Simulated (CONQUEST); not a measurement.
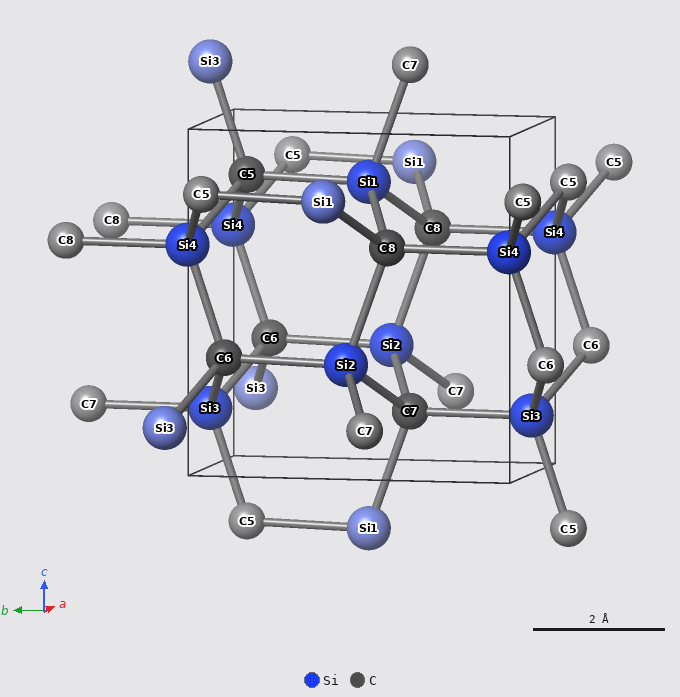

The input geometry (ball-and-stick view of the cell of the calculation, seen at an oblique angle; neighbours outside the cell are drawn fainter; atoms are numbered from 1 in the order of the input).

## SiC: converge calculation

SiC (P1, 8 atoms in the cell), computed with Kohn-Sham DFT of a periodic cell, PBEsol, PseudoDojo NC PBEsol, no spin polarisation (CONQUEST 1.3).

The structure derives from an entry of the Crystallography Open Database. It belongs to a series of runs on one base structure; here: basis = SZP.

The input:
```
IO.Title SiC
IO.Coordinates coords.dat
IO.FractionalAtomicCoords T
IO.Iprint 2
IO.Iprint_init 1
General.NumberOfSpecies 2
General.PseudopotentialType hamann
AtomMove.TypeOfRun static
AtomMove.FullStress T
Grid.GridCutoff 120
DM.SolutionMethod diagon
Diag.MPMesh T
Diag.GammaCentred T
Diag.MPMeshX 6
Diag.MPMeshY 4
Diag.MPMeshZ 4
Diag.kT 0.00183747
minE.SCTolerance 1e-6
SC.MaxIters 100
IO.AtomChargeOutput T
%block ChemicalSpeciesLabel
1 28.090 Si
2 12.010 C
%endblock
```

Hardware: 1 thread of AMD EPYC (Zen 3), 16 GiB of memory available, shared host.

Command:
```bash
OMP_NUM_THREADS=1 Conquest
```

What the program printed:
```
Simulation cell dimensions:     5.8128 a0 x     9.5393 a0 x    10.0681 a0

      Atomic coordinates (a0)
         Atom         X         Y         Z  Species
            1    2.8664    4.8482    8.3654        1
            2    5.7728    4.8482    3.3313        1
            3    2.8682    0.0127    1.6834        1
            4    5.7746    0.0127    6.7174        1
            5    2.8822    8.4658    8.4915        2
            6    5.7886    8.4658    3.4575        2
            7    2.8949    3.6252    1.7224        2
            8    5.8013    3.6252    6.7564        2

         Monkhorst-Pack mesh:   6 x   4 x   4 gamma-centred
        This calculation includes non-local pseudopotentials,
         with a maximum core radius of      7.03599865

    Job title: SiC
    Job to be run: static calculation

    Ground state search:
      Support functions represented with PAO basis
      1:1 PAO to SF mapping
      Non-spin-polarised electrons
      Solving for the K matrix using diagonalisation
      Using Fermi-Dirac smearing

    Integration grid size:     32 x   48 x   60

    Integration grid spacing:  0.182 a0 x 0.199 a0 x 0.168 a0

    Number of species:  2
    --------------------------------------------------------
    |   #  mass (au)  Charge (e)  SF Rad (a0)  NSF  Label  |
    --------------------------------------------------------
    |   1     28.090       4.000        7.353    9  Si     |
    |   2     12.010       4.000        6.558    9  C      |
    --------------------------------------------------------
          SCF tolerance:                 0.00000100
          SCF iterations:               100

    LibXC version:  6. 2. 2
    Using the GGA functional Perdew, Burke & Ernzerhof SOL
    Using the GGA functional Perdew, Burke & Ernzerhof SOL

           radial cut-off to be used is taken to be max PAO cut-off radius for this species:    7.035999

           greatest ang. mom. for making density from PAOs:  2

           radial cut-off to be used is taken to be max PAO cut-off radius for this species:    6.247137

           greatest ang. mom. for making density from PAOs:  2
    Minimum blocs/proc is     1440. Maximum blocs/proc is     1440
    set_atom_dens: In set_atomic_density, electrons :      32.000000000000
 matrix_size & matrix_size_padH =           72          72

    Screened ion int: energy:     -25.355659765429 Ha

    new_SC_potl: Starting.  Tolerance:  0.10000E-05

    PulayMixSC: Starting Pulay mixing, A_up =  0.500 A_dn =  0.500
    PulayMixSC: Spin non-polarised calculation.
          Harris-Foulkes Energy            :       -41.071786344516809 Ha
          (TS=0 as O(N) or entropic contribution is negligible)
          DFT Total Energy                 :       -40.595562266486212 Ha
          Total number of electrons        :        31.999999999999972
    PulayMixSC: Pulay iteration     1 residual:              0.10108E-01
          Harris-Foulkes Energy            :       -40.866770187042647 Ha
          (TS=0 as O(N) or entropic contribution is negligible)
          DFT Total Energy                 :       -40.853370354676841 Ha
          Total number of electrons        :        31.999999785745199
    PulayMixSC: Pulay iteration     2 residual:              0.28864E-02
          Harris-Foulkes Energy            :       -40.860876572885630 Ha
          (TS=0 as O(N) or entropic contribution is negligible)
          DFT Total Energy                 :       -40.860224811799810 Ha
          Total number of electrons        :        32.000000758869263
    PulayMixSC: Pulay iteration     3 residual:              0.12046E-02
          Harris-Foulkes Energy            :       -40.860712253493695 Ha
          (TS=0 as O(N) or entropic contribution is negligible)
          DFT Total Energy                 :       -40.859701389475902 Ha
          Total number of electrons        :        32.000001890295778
    PulayMixSC: Pulay iteration     4 residual:              0.25802E-03
          Harris-Foulkes Energy            :       -40.860391824273279 Ha
          (TS=0 as O(N) or entropic contribution is negligible)
          DFT Total Energy                 :       -40.860390380143400 Ha
          Total number of electrons        :        32.000002009943813
    PulayMixSC: Pulay iteration     5 residual:              0.18774E-04
          Harris-Foulkes Energy            :       -40.860391197035916 Ha
          (TS=0 as O(N) or entropic contribution is negligible)
          DFT Total Energy                 :       -40.860390917414591 Ha
          Total number of electrons        :        32.000002067949687
    PulayMixSC: Pulay iteration     6 residual:              0.60538E-05
          Harris-Foulkes Energy            :       -40.860391085197463 Ha
          (TS=0 as O(N) or entropic contribution is negligible)
          DFT Total Energy                 :       -40.860391058402449 Ha
          Total number of electrons        :        32.000002098324295
    PulayMixSC: Pulay iteration     7 residual:              0.25239E-05
          Harris-Foulkes Energy            :       -40.860391070114744 Ha
          (TS=0 as O(N) or entropic contribution is negligible)
          DFT Total Energy                 :       -40.860391069482283 Ha
          Total number of electrons        :        32.000002120531171
    PulayMixSC: Pulay iteration     8 residual:              0.43162E-06
    PulayMixSC: Reached SCF tolerance of  0.43162E-06 after      8 iterations
      | Number of electrons      =        32.000002
      |* band energy as 2Tr[K.H] =       -15.490096977736240 Ha
      |  screened ion-ion energy =       -25.355659765429213 Ha
      |  Ha correction           =        -1.273996750944435 Ha
      |  XC correction           =         1.259358184306164 Ha
      |* Harris-Foulkes energy   =       -40.860391070114744 Ha
      |* DFT total energy        =       -40.860391069482283 Ha
      |  estimated accuracy      =        -0.000000000632461 Ha

    force: Forces on atoms (Ha/a0)
    force:  Atom   X              Y              Z
    force:     1   0.0067687163  -0.0048485126   0.0160023885
    force:     2   0.0067687163  -0.0048485126   0.0160023885
    force:     3   0.0031971632   0.0208027315   0.0246011727
    force:     4   0.0031971632   0.0208027315   0.0246011727
    force:     5  -0.0028923497  -0.0195142629  -0.0266734461
    force:     6  -0.0028923497  -0.0195142629  -0.0266734461
    force:     7  -0.0069222810   0.0035970531  -0.0139951420
    force:     8  -0.0069222810   0.0035970531  -0.0139951420

    force: Maximum force :        0.02667345(Ha/a0) on atom         6 in z direction
    force: Force Residual:        0.02612929 Ha/a0
    force: Total stress:         -9.70073850    -0.76664382    -0.38016756 GPa
                            -0.76664382    -7.65013235    -3.03293141
                            -0.38016756    -3.03293141   -12.61689609
    force: Average pressure:      9.98925565 GPa

    force: Finished force
    get_E_and_F: Change in energy during last step of electronic optimisation:  0.15083E-07

    BIBLIOGRAPHY: Please consider citing the following references in the conquest.bib file

    CONQUEST:         Bowler2002pt, Miyazaki2004, Nakata2020
    Basis:            Bowler2019
    DM:               Bowler:2006xr
    Pseudopotentials: Hamann2013, Bowler2019
    XC references from LibXC:
```

File coords.dat:
```
    5.8127975593     0.0000000000     0.0000000000
    0.0000000000     9.5393374771     0.0000000000
    0.0000000000     0.0000000000    10.0680607067
8
  0.4931210000   0.5082360000   0.8308810000 1 T T T
  0.9931210000   0.5082360000   0.3308810000 1 T T T
  0.4934300000   0.0013330000   0.1671990000 1 T T T
  0.9934300000   0.0013330000   0.6671990000 1 T T T
  0.4958295000   0.8874670000   0.8434125000 2 T T T
  0.9958295000   0.8874670000   0.3434125000 2 T T T
  0.4980230000   0.3800230000   0.1710710000 2 T T T
  0.9980230000   0.3800230000   0.6710710000 2 T T T
```

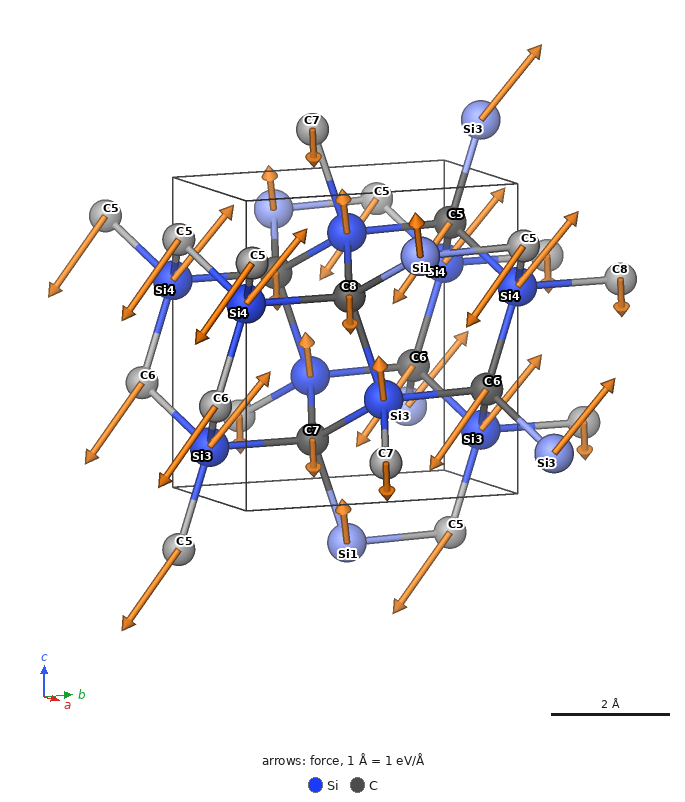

Forces on the atoms as orange arrows (ball-and-stick view of the cell of the calculation, seen slightly off an axis; neighbours outside the cell are drawn fainter; atoms are numbered from 1 in the order of the input). The largest act on C5, C6 (1.71 eV/Å); Si3, Si4 (1.66 eV/Å); Si1, Si2 (0.93 eV/Å); C7, C8 (0.82 eV/Å). The geometry is not a stationary point of this energy.

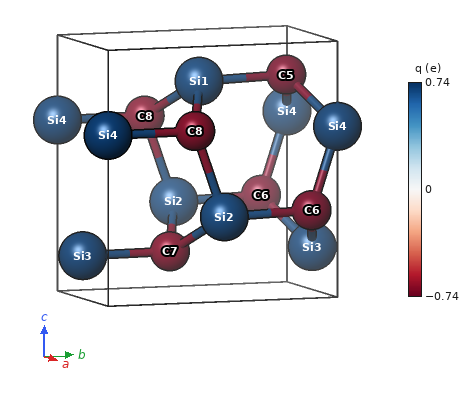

Mulliken charges, as the colour of each atom (ball-and-stick view of the cell of the calculation, seen slightly off an axis; atoms are numbered from 1 in the order of the input). By element: Si +0.69 to +0.70 and C −0.71 to −0.68 e.

Key numbers:

- outcome: converged
- space group (tolerance 0.01 Å): P1 (1)
- electrons treated: 32
- free energy: −1111.8679 eV
- Fermi energy of the self-consistent step: −6.162 eV
- gap on the k-point mesh: 2.21 eV
- pressure: 9.99 GPa
- largest force (length of the vector): 1.706 eV/Å
- wall time: 54 s
- peak memory: 0.68 GiB

Remarks:

Points of doubt noted for this run: small atomic basis. The cell is under a pressure of 10.0 GPa at this level, so it is not at its equilibrium volume.
